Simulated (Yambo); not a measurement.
System: zincblende AlN, space group F-43m, 2 atoms in the primitive cell; cubic a = 4.368 Å. Starting point: LDA, PseudoDojo 0.4.1 SR LDA standard, no spin polarisation, no spin-orbit coupling, 6×6×6 k mesh, 1143 eV cutoff, fixed occupations (Yambo). Many-body step: G0W0 with frequency dependence of W plasmon pole, bands in the response 54, bands in the self-energy 54, cutoff of the response matrix 8 Ry and cutoff of exchange and Vxc 84 Ry.

In LDA the smallest gap over these k points is 3.26 eV, with direct gaps of 4.24 eV at Γ and 5.05 eV at X.

Question: What does G0W0 give?

Answer: Over the k points that were corrected, the smallest gap goes from 3.26 eV in LDA (Γ to X) to 4.60 eV in G0W0 (Γ to X), a change of +1.34 eV (+41 %). Counted from the valence top, the lowest empty level moves by +1.48 eV at Γ and +1.34 eV at X: a spread of 0.14 eV on a mean of 1.41 eV, so one scissor shift describes them well. The top filled level also moves against the valence top, by −0.27 eV at X. The quasiparticle weight (renormalisation factor) lies between 0.79 and 0.84 for the top filled and first empty levels.

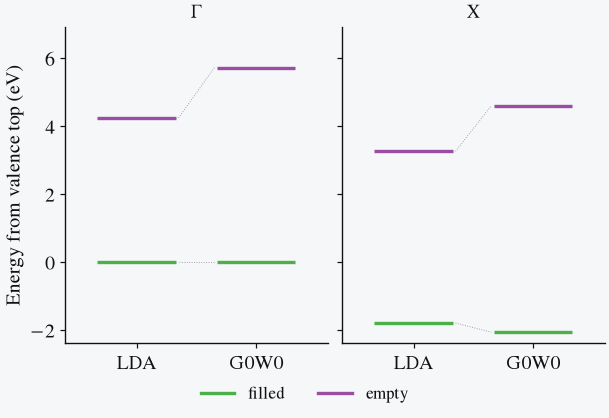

Levels at Γ and X in LDA and in G0W0, each set counted from its own valence top. Only the states that were corrected are drawn, so degenerate partners can be missing.

```csv
k point,LDA direct gap (eV),G0W0 direct gap (eV)
Γ,4.24,5.72
X,5.05,6.67
```

The screening block or the number of bands is too small for a converged GW gap. The k mesh is thin for GW. The usual form of AlN is wurtzite. Bands, cutoffs and mesh are finite, so these values aren't at the basis limit.

Run time: the Yambo run behind this (2 atoms in its input) took 87 s on one thread of Arm Neoverse V1. The host was shared with other jobs. The ground-state run before it isn't counted.
